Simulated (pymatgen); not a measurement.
# X-ray and neutron powder patterns of Sr₂Ti₂Bi₂OF₂

Sr₂Ti₂Bi₂OF₂ in the tetragonal space group I4/mmm; a = 4.125 Å and c = 22.068 Å (computed by DFT). Both patterns were computed from this one structure by kinematic theory, for Cu Kα radiation (1.5418 Å) and neutrons of 1.594 Å (nuclear scattering alone). The axis d doesn’t depend on the wavelength, so lines of the same planes stand at the same place.

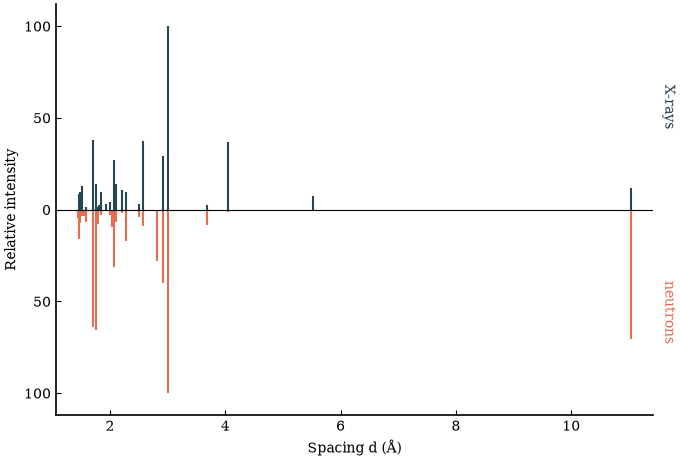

(105), at d = 3.014 Å, is the strongest line with both in the range shown. (002) goes from 12 % with X-rays to 71 % with neutrons. (101) goes from 37 % with X-rays to 1 % with neutrons. X-rays scatter from electrons, so Bi with 83 of them outweighs O with 8, and the atoms' scattering falls off towards small d. Neutrons scatter from nuclei, without such a fall-off, and with scattering lengths that have nothing to do with the number of electrons: 8.5 fm for Bi, 7.0 fm for Sr, −3.4 fm for Ti, 5.7 fm for F and 5.8 fm for O. The negative sign of Ti means a phase opposite to that of the other nuclei. The X-ray pattern was computed with the atoms at rest, the neutron pattern with B factors of 0.6 to 1.1 Å². Both patterns are scaled to their strongest line in the range shown; lines under about 1 % are missing. Whether Sr₂Ti₂Bi₂OF₂ takes this structure at room conditions isn't tested here.

What the underlying runs cost (pymatgen, Sr2Ti2Bi2OF2), all on 1 thread of Arm Neoverse V2, shared host:

| run | wall time |
| --- | --- |
| X-ray powder pattern | 1.4 s |
| neutron powder pattern | 1.2 s |
